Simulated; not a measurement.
## Na_i (6-fold void) (0) in a 64-atom cell of NaAsF6 (R-3)

Wanted: the geometry of Na_i (6-fold void) at charge 0 in NaAsF6 (R-3), and the states that it brings. We take a cell of 64 host atoms with 1 Na put in.

Main program and level: unnamed code; plane-wave PAW DFT, PBEsol and r2SCAN; relaxation and single points of a defect supercell.

### Step 1. The structure

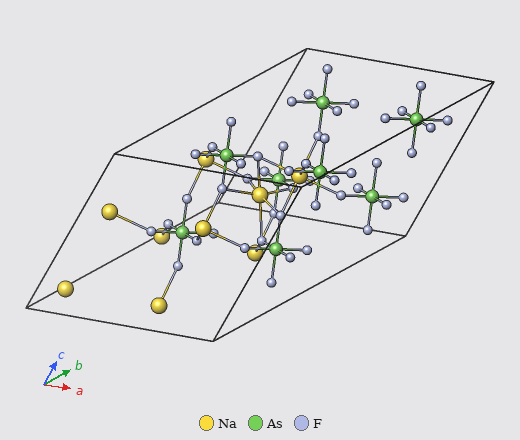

Start, viewed from a free direction; sodium yellow, arsenic green, fluorine light blue. Bonds to atoms that aren't drawn are left out.

The cell holds 65 atoms: 9 Na, 8 As and 48 F. Cell: a = 11.316 Å, b = 11.316 Å, c = 11.316 Å, α = 56.8°, β = 56.8°, γ = 56.8°. It derives from NaAsF6 (space group R-3). Nearest the centre at fractional (0.166, 0.166, 0.166): Na65 at 0.00 Å, F7 at 2.16 Å, F6 at 2.16 Å, F8 at 2.16 Å, F13 at 2.34 Å, F19 at 2.34 Å, F36 at 2.34 Å, Na1 at 2.39 Å.

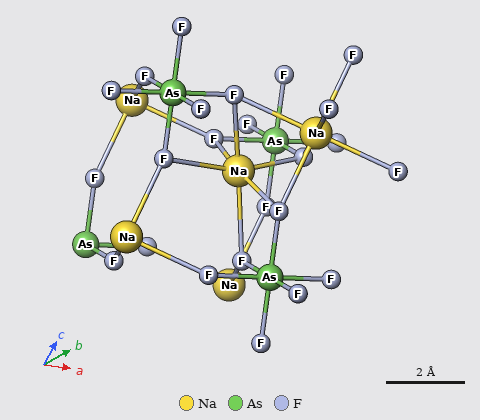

The atoms within 5 Å of the centre.

Screening for the image-charge correction: ε∞ = 1.84, ε0 = (3.75, 3.75, 3.97), from a response run on this crystal (DFPT, PBEsol) at that run's own cell.

The cell's shortest repeat is 10.8 Å.

The run is spin-polarised, with the moment locked to 1 μB.

### Step 2. Relaxing the atoms, PBEsol

Each atom starts 0.05 Å or so off its site in a random direction: a symmetric start keeps its symmetry, and would miss off-centre moves and Jahn–Teller distortions. Forces are taken at one point at (¼, ¼, ¼). The electron count is odd, so at least one spin is unpaired; this run locks the moment at 1 μB.

Input file q0_M1.relax/input.yaml:

```yaml
crystal:
  lattice:
    - [5.38044056, 3.10639881, 9.45774258]
    - [-5.38044056, 3.10639881, 9.45774258]
    - [0.0, -6.21279762, 9.45774258]
  atoms:
    - { symbol: Na, position: [0.25, 0.25, 0.25] }
    - { symbol: As, position: [0.0, 0.0, 0.0] }
    - { symbol: F, position: [0.10462578, 0.447889, 0.34062263] }
    - { symbol: F, position: [0.447889, 0.34062263, 0.10462578] }
    - { symbol: F, position: [0.34062263, 0.10462578, 0.447889] }
    - { symbol: F, position: [0.39537422, 0.052111, 0.15937737] }
    - { symbol: F, position: [0.052111, 0.15937737, 0.39537422] }
    - { symbol: F, position: [0.15937737, 0.39537422, 0.052111] }
    - { symbol: Na, position: [0.25, 0.25, 0.75] }
    - { symbol: As, position: [0.0, 0.0, 0.5] }
    - { symbol: F, position: [0.10462578, 0.447889, 0.84062263] }
    - { symbol: F, position: [0.447889, 0.34062263, 0.60462578] }
    - { symbol: F, position: [0.34062263, 0.10462578, 0.947889] }
    - { symbol: F, position: [0.39537422, 0.052111, 0.65937737] }
    - { symbol: F, position: [0.052111, 0.15937737, 0.89537422] }
    - { symbol: F, position: [0.15937737, 0.39537422, 0.552111] }
    - { symbol: Na, position: [0.25, 0.75, 0.25] }
    - { symbol: As, position: [0.0, 0.5, 0.0] }
    - { symbol: F, position: [0.10462578, 0.947889, 0.34062263] }
    - { symbol: F, position: [0.447889, 0.84062263, 0.10462578] }
    - { symbol: F, position: [0.34062263, 0.60462578, 0.447889] }
    - { symbol: F, position: [0.39537422, 0.552111, 0.15937737] }
    - { symbol: F, position: [0.052111, 0.65937737, 0.39537422] }
    - { symbol: F, position: [0.15937737, 0.89537422, 0.052111] }
    - { symbol: Na, position: [0.25, 0.75, 0.75] }
    - { symbol: As, position: [0.0, 0.5, 0.5] }
    - { symbol: F, position: [0.10462578, 0.947889, 0.84062263] }
    - { symbol: F, position: [0.447889, 0.84062263, 0.60462578] }
    - { symbol: F, position: [0.34062263, 0.60462578, 0.947889] }
    - { symbol: F, position: [0.39537422, 0.552111, 0.65937737] }
    - { symbol: F, position: [0.052111, 0.65937737, 0.89537422] }
    - { symbol: F, position: [0.15937737, 0.89537422, 0.552111] }
    - { symbol: Na, position: [0.75, 0.25, 0.25] }
    - { symbol: As, position: [0.5, 0.0, 0.0] }
    - { symbol: F, position: [0.60462578, 0.447889, 0.34062263] }
    - { symbol: F, position: [0.947889, 0.34062263, 0.10462578] }
    - { symbol: F, position: [0.84062263, 0.10462578, 0.447889] }
    - { symbol: F, position: [0.89537422, 0.052111, 0.15937737] }
    - { symbol: F, position: [0.552111, 0.15937737, 0.39537422] }
    - { symbol: F, position: [0.65937737, 0.39537422, 0.052111] }
    - { symbol: Na, position: [0.75, 0.25, 0.75] }
    - { symbol: As, position: [0.5, 0.0, 0.5] }
    - { symbol: F, position: [0.60462578, 0.447889, 0.84062263] }
    - { symbol: F, position: [0.947889, 0.34062263, 0.60462578] }
    - { symbol: F, position: [0.84062263, 0.10462578, 0.947889] }
    - { symbol: F, position: [0.89537422, 0.052111, 0.65937737] }
    - { symbol: F, position: [0.552111, 0.15937737, 0.89537422] }
    - { symbol: F, position: [0.65937737, 0.39537422, 0.552111] }
    - { symbol: Na, position: [0.75, 0.75, 0.25] }
    - { symbol: As, position: [0.5, 0.5, 0.0] }
    - { symbol: F, position: [0.60462578, 0.947889, 0.34062263] }
    - { symbol: F, position: [0.947889, 0.84062263, 0.10462578] }
    - { symbol: F, position: [0.84062263, 0.60462578, 0.447889] }
    - { symbol: F, position: [0.89537422, 0.552111, 0.15937737] }
    - { symbol: F, position: [0.552111, 0.65937737, 0.39537422] }
    - { symbol: F, position: [0.65937737, 0.89537422, 0.052111] }
    - { symbol: Na, position: [0.75, 0.75, 0.75] }
    - { symbol: As, position: [0.5, 0.5, 0.5] }
    - { symbol: F, position: [0.60462578, 0.947889, 0.84062263] }
    - { symbol: F, position: [0.947889, 0.84062263, 0.60462578] }
    - { symbol: F, position: [0.84062263, 0.60462578, 0.947889] }
    - { symbol: F, position: [0.89537422, 0.552111, 0.65937737] }
    - { symbol: F, position: [0.552111, 0.65937737, 0.89537422] }
    - { symbol: F, position: [0.65937737, 0.89537422, 0.552111] }
    - { symbol: Na, position: [0.165603, 0.165603, 0.165603] }
  host:
    repeats: [2, 2, 2]
    atoms:
      - { symbol: Na, position: [0.5, 0.5, 0.5] }
      - { symbol: As, position: [0.0, 0.0, 0.0] }
      # ... 6 more atoms of the perfect host
basis:
  ecutwfc: 420
  xc_grid: 2
hamiltonian:
  xc: pbesol
kpoints:
  mp_grid: { grid: [1, 1, 1], shift: [0.25, 0.25, 0.25] }
magnetization:
  spin_polarized: true
  initial_magnetization: 1
  spin_locking: { lock_magnetization: hard }
scf:
  occupations: { method: fixed }
  max_iter: 80
output:
  forces: true
  charged_corrections:
    epsilon: 1.84
    static_epsilon: [3.75, 3.75, 3.97]
    defect_position: [0.165603, 0.165603, 0.165603]
relax:
  f_tol: 0.02
  max_steps: 80
  random_displacement: { amplitude: 0.05, seed: 2761 }
checkpoint:
  write: "../q0_M1.relax.run"
  compress: false
  write_wavefunctions: true
  write_every: 100000
```

On the command line:

```sh
dft run input.yaml --threads 4 --pin off --max-ram 7536MiB --backend cpu --events-out ev --progress --plain --runs-dir out
```

Numbers of over 12 decimals in the logs are rounded to 6 here.

Output:

```text
[... repeated set-up lines and file paths are left out, and long positions are rounded to six places ...]
Engine: dft, x86_64-unknown-linux-gnu
Pseudopotentials: kind: paw
Pseudopotential: Na, paw, valence charge 9, recommended cutoff 420 eV (normal), Na.paw
Pseudopotential: As, paw, valence charge 15, recommended cutoff 420 eV (normal), As.paw
Pseudopotential: F, paw, valence charge 7, recommended cutoff 420 eV (normal), F.paw
Functional definition: PBEsol
  exchange = pbesol_x
  correlation = pbesol_c
Crystal: 65 atoms, lattice volume = 948.449 Å³
Basis set: ecut = 420 eV, 18487 PW (Γ), exchange–correlation on 160×160×160 points (8 copies of the dense FFT grid, shifted against one another)
Bands: 334, of which v1, the nominal top of the filled ones, is band 269 counted from 1 (268 counted from 0)
Symmetry: 1 space group operations
k-points: 1
Non-local potential: Na, projectors of the file, l = 0: 3, l = 1: 2, l = 2: 1
Non-local potential: As, projectors of the file, l = 0: 2, l = 1: 2, l = 2: 3, l = 3: 1
Non-local potential: F, projectors of the file, l = 0: 2, l = 1: 2, l = 2: 1
PAW form: soft (Blöchl's): semilocal exchange-correlation on the pseudo side does not see the compensation charge
PAW frozen core: Na, regenerated for the run's functional, and the local potential with it (the file was generated under x = pbe(κ = 0.804, μ = 0.219515), c = pbe(β = 0.066725))
PAW frozen core: As, regenerated for the run's functional, and the local potential with it (the file was generated under x = pbe(κ = 0.804, μ = 0.219515), c = pbe(β = 0.066725))
PAW frozen core: F, regenerated for the run's functional, and the local potential with it (the file was generated under x = pbe(κ = 0.804, μ = 0.219515), c = pbe(β = 0.066725))
PAW one-centre angular grid: Na, 110 points (default); XC on 64 Gauss nodes
PAW one-centre angular grid: As, 590 points (default); XC on 64 Gauss nodes
PAW one-centre angular grid: F, 110 points (default); XC on 64 Gauss nodes
Initial density: superposition of atomic densities (chi_scale 0.1, normalization cell, long waves kept (reshape's long-wave potential 0.55 eV rms))
Starting moments: Σ|m| = 1 μB on 65 of 65 sites
Initial wavefunctions: pseudopotential atomic-orbital guess
Functional: x = pbesol(κ = 0.804, μ = 0.123457), c = pbesol(β = 0.046)
SCF iter   1: F=—  HF=-90259.028502 eV  |F-HF|=—  |Δ(HF+E_count)|=         —  Δρ=5.07e-2 (↑4.90e-2 ↓5.07e-2)  dr2=6.16e1  dr2_m=6.50e-2  M=1.000 μB ∫|m|=1.044 μB  β_m=0.30  ethr=3.10e-3  ⟨swp⟩=4.0  Hψ=2206  notcnv=0  defer=123
preconditioner: auto → Resta (q_TF=auto, 2.482 Å⁻¹)  ε∞=2.9  [insulator: Δε(μ)=0.737 eV  Ē_g=17.024 eV  n_scr=258 (ndim 8)  ℏωp=23.3 eV  f_vac=0.235  ε∞_Penn≈2.9]
spin=Collinear: Resta preconditioning applied to the charge; magnetization (m = ρ↑ − ρ↓) channel mixes plain (no charge-response kernel on spin).
SCF iter   2: F=—  HF=-90241.244696 eV  |F-HF|=—  |Δ(HF+E_count)|=    1.78e1  Δρ=3.18e-2 (↑3.02e-2 ↓3.18e-2)  dr2=2.67e1  dr2_m=3.08e-2  M=1.000 μB ∫|m|=1.049 μB  β_m=0.53  ethr=3.10e-3  ⟨swp⟩=2.0  Hψ=1270  notcnv=0  defer=116
SCF iter   3: F=—  HF=-90228.156854 eV  |F-HF|=—  |Δ(HF+E_count)|=    1.31e1  Δρ=7.99e-3 (↑7.73e-3 ↓7.99e-3)  dr2=2.67e0  dr2_m=2.34e-3  M=1.000 μB ∫|m|=1.062 μB  β_m=0.61  ethr=3.10e-3  ⟨swp⟩=2.5  Hψ=1188  notcnv=0  defer=121
SCF iter   4: F=—  HF=-90226.889781 eV  |F-HF|=—  |Δ(HF+E_count)|=    1.27e0  Δρ=2.47e-3 (↑2.47e-3 ↓2.38e-3)  dr2=3.00e-1  dr2_m=9.44e-4  M=1.000 μB ∫|m|=1.069 μB  β_m=0.67  ethr=4.97e-4  ⟨swp⟩=3.0  Hψ=1051  notcnv=0  defer=124
SCF iter   5: F=—  HF=-90226.836032 eV  |F-HF|=—  |Δ(HF+E_count)|=   5.37e-2  Δρ=1.73e-3 (↑1.73e-3 ↓1.13e-3)  dr2=6.94e-2  dr2_m=3.21e-3  M=1.000 μB ∫|m|=1.068 μB  β_m=0.70  ethr=5.58e-5  ⟨swp⟩=2.0  Hψ=1089  notcnv=0  defer=125
SCF iter   6: F=—  HF=-90226.841560 eV  |F-HF|=—  |Δ(HF+E_count)|=   5.53e-3  Δρ=1.45e-3 (↑1.45e-3 ↓5.71e-4)  dr2=4.16e-2  dr2_m=3.14e-3  M=1.000 μB ∫|m|=1.067 μB  β_m=0.64  ethr=1.29e-5  ⟨swp⟩=3.0  Hψ=1150  notcnv=0  defer=127
SCF iter   7: F=—  HF=-90226.842432 eV  |F-HF|=—  |Δ(HF+E_count)|=   8.73e-4  Δρ=4.95e-4 (↑4.95e-4 ↓4.74e-4)  dr2=6.17e-3  dr2_m=4.87e-5  M=1.000 μB ∫|m|=1.067 μB  β_m=0.54  ethr=7.74e-6  ⟨swp⟩=2.5  Hψ=916  notcnv=0  defer=127
SCF iter   8: F=—  HF=-90226.842711 eV  |F-HF|=—  |Δ(HF+E_count)|=   2.79e-4  Δρ=1.12e-4 (↑1.12e-4 ↓1.12e-4)  dr2=5.26e-4  dr2_m=1.37e-6  M=1.000 μB ∫|m|=1.067 μB  β_m=0.77  ethr=1.15e-6  ⟨swp⟩=2.0  Hψ=1056  notcnv=0  defer=125
SCF iter   9: F=—  HF=-90226.843451 eV  |F-HF|=—  |Δ(HF+E_count)|=   7.40e-4  Δρ=7.07e-5 (↑7.07e-5 ↓4.87e-5)  dr2=1.11e-4  dr2_m=4.24e-6  M=1.000 μB ∫|m|=1.066 μB  β_m=0.68  ethr=9.80e-8  ⟨swp⟩=2.0  Hψ=1072  notcnv=0  defer=127
SCF iter  10: F=—  HF=-90226.843495 eV  |F-HF|=—  |Δ(HF+E_count)|=   4.45e-5  Δρ=3.25e-5 (↑3.25e-5 ↓2.53e-5)  dr2=2.43e-5  dr2_m=7.42e-7  M=1.000 μB ∫|m|=1.066 μB  β_m=0.63  ethr=2.06e-8  ⟨swp⟩=2.0  Hψ=1071  notcnv=0  defer=127
SCF iter  11: F=-90226.843521 eV  HF=-90226.843517 eV  |F-HF|=3.81e-6  |Δ(HF+E_count)|=   2.13e-5  Δρ=7.32e-6 (↑7.32e-6 ↓5.88e-6)  dr2=1.70e-6  dr2_m=3.86e-8  M=1.000 μB ∫|m|=1.066 μB  ethr=1.86e-9  ⟨swp⟩=3.0  Hψ=1750  notcnv=0
SCF 1 converged in 11 iterations: F = -90226.843521 eV  dr2 = 1.70e-6
  greatest PAW one-centre occupation: 1.000 electrons in one spin orbital (limit 2), on the As atom at site 49 (counted from 0), in its partial waves of l = 2
relax step   1: F+E_penalty+E_count = -90226.84352052 eV  Δ(F+E_penalty+E_count) = +0.000e0 eV  max|allowed force component| = 4.789e0 eV/Å  Δτ_max = 0.0000 Å  (11 SCF iters, dr2 threshold 1.00e-5 eV, accepted)
[... the SCF cycles and remarks between the steps are left out from here to the last step ...]
relax step   2: F+E_penalty+E_count = -90228.14247232 eV  Δ(F+E_penalty+E_count) = -1.299e0 eV  max|allowed force component| = 2.806e0 eV/Å  Δτ_max = 0.0689 Å  (7 SCF iters, dr2 threshold 1.00e-4 eV, accepted)
relax step   3: F+E_penalty+E_count = -90228.98052110 eV  Δ(F+E_penalty+E_count) = -8.380e-1 eV  max|allowed force component| = 5.578e-1 eV/Å  Δτ_max = 0.1921 Å  (8 SCF iters, dr2 threshold 1.00e-4 eV, accepted)
relax step   4: F+E_penalty+E_count = -90229.09148235 eV  Δ(F+E_penalty+E_count) = -1.110e-1 eV  max|allowed force component| = 2.476e-1 eV/Å  Δτ_max = 0.2000 Å  (9 SCF iters, dr2 threshold 1.94e-5 eV, accepted)
relax step   5: F+E_penalty+E_count = -90229.17791340 eV  Δ(F+E_penalty+E_count) = -8.643e-2 eV  max|allowed force component| = 1.923e-1 eV/Å  Δτ_max = 0.1929 Å  (10 SCF iters, dr2 threshold 3.83e-6 eV, accepted)
relax step   6: F+E_penalty+E_count = -90229.25476630 eV  Δ(F+E_penalty+E_count) = -7.685e-2 eV  max|allowed force component| = 2.199e-1 eV/Å  Δτ_max = 0.1948 Å  (8 SCF iters, dr2 threshold 7.29e-6 eV, accepted)
relax step   7: F+E_penalty+E_count = -90229.26651022 eV  Δ(F+E_penalty+E_count) = -1.174e-2 eV  max|allowed force component| = 2.895e-1 eV/Å  Δτ_max = 0.1976 Å  (7 SCF iters, dr2 threshold 2.92e-5 eV, accepted)
relax step   8: F+E_penalty+E_count = -90229.28108861 eV  Δ(F+E_penalty+E_count) = -1.458e-2 eV  max|allowed force component| = 3.597e-1 eV/Å  Δτ_max = 0.1560 Å  (6 SCF iters, dr2 threshold 8.38e-5 eV, accepted)
relax step   9: F+E_penalty+E_count = -90229.31340629 eV  Δ(F+E_penalty+E_count) = -3.232e-2 eV  max|allowed force component| = 8.954e-2 eV/Å  Δτ_max = 0.0881 Å  (6 SCF iters, dr2 threshold 1.00e-4 eV, accepted)
relax step  10: F+E_penalty+E_count = -90229.31774895 eV  Δ(F+E_penalty+E_count) = -4.343e-3 eV  max|allowed force component| = 4.190e-2 eV/Å  Δτ_max = 0.0206 Å  (7 SCF iters, dr2 threshold 5.01e-7 eV, accepted)
relax step  11: F+E_penalty+E_count = -90229.31968115 eV  Δ(F+E_penalty+E_count) = -1.932e-3 eV  max|allowed force component| = 2.136e-2 eV/Å  Δτ_max = 0.0158 Å  (7 SCF iters, accepted)
SCF iter   1: F=—  HF=-90229.324495 eV  |F-HF|=—  |Δ(HF+E_count)|=         —  Δρ=1.56e-3 (↑1.19e-3 ↓1.56e-3)  dr2=1.68e-2  dr2_m=1.32e-3  M=1.000 μB ∫|m|=1.090 μB  β_m=0.30  ethr=3.47e-5  ⟨swp⟩=5.0  Hψ=1604  notcnv=0  defer=127
SCF iter   2: F=—  HF=-90229.322584 eV  |F-HF|=—  |Δ(HF+E_count)|=   1.91e-3  Δρ=1.07e-3 (↑8.18e-4 ↓1.07e-3)  dr2=8.03e-3  dr2_m=6.75e-4  M=1.000 μB ∫|m|=1.090 μB  β_m=0.63  ethr=3.12e-6  ⟨swp⟩=1.5  Hψ=719  notcnv=0  defer=126
SCF iter   3: F=—  HF=-90229.321186 eV  |F-HF|=—  |Δ(HF+E_count)|=   1.40e-3  Δρ=1.06e-4 (↑1.06e-4 ↓1.06e-4)  dr2=2.52e-4  dr2_m=5.33e-6  M=1.000 μB ∫|m|=1.089 μB  β_m=0.60  ethr=1.50e-6  ⟨swp⟩=2.0  Hψ=1089  notcnv=0  defer=126
SCF iter   4: F=—  HF=-90229.321153 eV  |F-HF|=—  |Δ(HF+E_count)|=   3.33e-5  Δρ=3.81e-5 (↑3.47e-5 ↓3.81e-5)  dr2=3.40e-5  dr2_m=7.71e-7  M=1.000 μB ∫|m|=1.089 μB  β_m=0.67  ethr=4.70e-8  ⟨swp⟩=2.0  Hψ=971  notcnv=0  defer=116
SCF iter   5: F=—  HF=-90229.321309 eV  |F-HF|=—  |Δ(HF+E_count)|=   1.56e-4  Δρ=1.19e-5 (↑1.19e-5 ↓1.15e-5)  dr2=4.32e-6  dr2_m=2.44e-8  M=1.000 μB ∫|m|=1.089 μB  β_m=0.70  ethr=6.33e-9  ⟨swp⟩=2.0  Hψ=916  notcnv=0  defer=116
SCF iter   6: F=—  HF=-90229.321310 eV  |F-HF|=—  |Δ(HF+E_count)|=   6.39e-7  Δρ=6.72e-6 (↑5.82e-6 ↓6.72e-6)  dr2=1.05e-6  dr2_m=1.09e-8  M=1.000 μB ∫|m|=1.089 μB  β_m=0.65  ethr=8.05e-10  ⟨swp⟩=2.0  Hψ=979  notcnv=0  defer=116
iter 7 did not close the SCF: its close was put off for a magnetic moment that had not settled (scf_convergence_deferred on its scf_iter line)
SCF iter   7: F=-90229.321310 eV  HF=-90229.321310 eV  |F-HF|=4.21e-8  |Δ(HF+E_count)|=   5.69e-8  Δρ=1.30e-6 (↑1.30e-6 ↓1.24e-6)  dr2=5.59e-8  dr2_m=1.31e-9  M=1.000 μB ∫|m|=1.089 μB  β_m=0.79  ethr=1.86e-11  ⟨swp⟩=2.0  Hψ=2129  notcnv=0
SCF iter   8: F=-90229.321310 eV  HF=-90229.321310 eV  |F-HF|=8.27e-9  |Δ(HF+E_count)|=   5.47e-8  Δρ=8.44e-7 (↑7.56e-7 ↓8.44e-7)  dr2=1.60e-8  dr2_m=1.03e-10  M=1.000 μB ∫|m|=1.089 μB  ethr=1.04e-11  ⟨swp⟩=1.0  Hψ=1761  notcnv=0
SCF 12 converged in 8 iterations: F = -90229.321310 eV  dr2 = 1.60e-8
relax step  12: F+E_penalty+E_count = -90229.32130964 eV  Δ(F+E_penalty+E_count) = -1.628e-3 eV  max|allowed force component| = 1.570e-2 eV/Å  Δτ_max = 0.0293 Å  (8 SCF iters, accepted)
NSCF: frozen V_eff on 1 k-points
the band table was solved once a step of the walk had ended and its energy, with any forces and stress, was formed, with the checks that follow a solve (2605 applications of the Hamiltonian). They found nothing against the state; [...]
SCF converged after 8 iterations
Stability checked in part: among states of this total moment the steps that led to this state did not find it unstable. No probe was made; neither looks for a lower state of another moment (fixed_total_moment; see scf.lower_state_search)
Magnetization: 1.0000 μB (269.0000 up, 268.0000 down)
Absolute magnetization: 1.0495 μB (∫|ρ↑−ρ↓|, with the PAW one-centre terms)
Spin contamination: 0.0005 ħ² per cell (⟨S²⟩ above its minimum at these occupations)
Per-site moments (μB) at R_I (Å): [(0.00125217, 0.911368), (0.000988193, 0.718227), (0.000387921, 0.723212), [... 62 left out ...]
Free energy (F): -90229.321310 eV
Harris-Foulkes:  -90229.321310 eV  (|F-HF|=8.27e-9)
Internal energy: -90229.321310 eV  (E = F + TS)
E sigma→0 (E₀):  -90229.321310 eV
Fermi energy:    3.785608 (↑ 3.785608, ↓ 0.115881) eV
--- Per-component energies (eV) ---
  E_band       = -7625.613457
  E_kinetic    = 11805.849341
  E_local      = -68292.656306  (includes V_loc(G=0)·N_el)
  E_nonlocal   = -694.590942
  E_hartree    = 28625.446680
  E_xc         = -4719.747773
  E_vxc        = -5912.746435  (∫ρ·V_xc dr)
  E_paw        = -25995.023526  (= ΣΔE_a)
  E_vpaw       = -1782.459186  (= ΣTr[D̂ρ^β])
  E_aug_tail   = 0.097479  (compensation charges beyond the density's cutoff)
  E_ewald      = -30968.957183
  E_core_change = 10.260920  (= ΣΔE_core)
  E_smearing   = -0.000000  (= −TS)
  E_closure    = -0.000000  (closes the sum)
  Σ components = -90229.321310   (vs F -90229.321310, Δ=0.00e0)
--- Forces (eV/Å), atoms counted from 1 ---
  atom   1  Na     0.00161757    -0.00125437     0.00007530
  atom   2  As     0.00188648     0.00394293    -0.00159390
  [... 3 atoms left out ...]
  atom   6  F     -0.00310962     0.00251344    -0.00352174
  atom   7  F      0.00184533    -0.00594240    -0.00262323
  atom   8  F     -0.00173996    -0.00276024    -0.00173135
  [... 1 atom left out ...]
  atom  10  As     0.00429487     0.00801993     0.00423983
  [... 2 atoms left out ...]
  atom  13  F      0.00132597     0.00634004    -0.00594378
  [... 5 atoms left out ...]
  atom  19  F     -0.00504049    -0.00777794     0.00083009
  [... 14 atoms left out ...]
  atom  34  As    -0.00011601    -0.01075345     0.00219597
  [... 1 atom left out ...]
  atom  36  F     -0.00060348    -0.00372705    -0.00592417
  [... 28 atoms left out ...]
  atom  65  Na    -0.00658861     0.01420966    -0.00094473
  max |Σ_I F_I| component: 2.52e-5 eV/Å
--- Band table (eV) ---
  k-point 0 ↑: bands = ["-47.5620", "-47.5147", "-47.4094", "-47.2732", [... 326 left out ...] "13.7723", "13.7861", "13.8479", "13.8780"]
  k-point 0 ↓: bands = ["-47.5618", "-47.5146", "-47.4092", "-47.2718", [... 326 left out ...] "13.7813", "13.7942", "13.8610", "13.8924"]
--- Relaxed structure (12 steps of the walk, 12 accepted, 0 SCFs on fresh bases) ---
  F+E_penalty+E_count = -90229.32130964 eV   max|allowed force component| = 1.570e-2 eV/Å
  atoms:
    - { symbol: Na, position: [0.248279, 0.251054, 0.266376] }
    - { symbol: As, position: [0.007314, 0.006299, 0.002408] }
    [... 3 atoms left out ...]
    - { symbol: F, position: [0.382504, 0.064516, 0.148695] }
    - { symbol: F, position: [0.071572, 0.161870, 0.358255] }
    - { symbol: F, position: [0.147985, 0.380093, 0.059042] }
    [... 1 atom left out ...]
    - { symbol: As, position: [0.005723, -0.011922, 0.505435] }
    [... 2 atoms left out ...]
    - { symbol: F, position: [0.341935, 0.111301, 0.933750] }
    [... 5 atoms left out ...]
    - { symbol: F, position: [0.118606, 0.918136, 0.335518] }
    [... 14 atoms left out ...]
    - { symbol: As, position: [0.501303, 0.005429, -0.008041] }
    [... 1 atom left out ...]
    - { symbol: F, position: [0.925903, 0.352713, 0.102062] }
    [... 28 atoms left out ...]
    - { symbol: Na, position: [0.123212, 0.130792, 0.148465] }
```

The job ended after 7.3 min (4 threads of AMD EPYC 7R13 (Zen 3), shared host; peak memory 3.6 GiB; 28 min of CPU time).

(Continued in part 2 of 2.)

[Logs are printed without paths, hosts, clocks, repeated set-up lines and the standing remarks that a program may print on its own settings, such as how far it seeks lower states.]

[Hosts, paths, dates, database ids (printed as entryN), source tags and the programs' standing remarks are cut or masked in the printed files.]

[A defect's name tells the site on which it was built; relaxed atoms can leave that site.]

[For some hosts the program warned that the k-mesh of the response run may be too coarse for force constants and the static dielectric constant; such warnings are not shown here.]
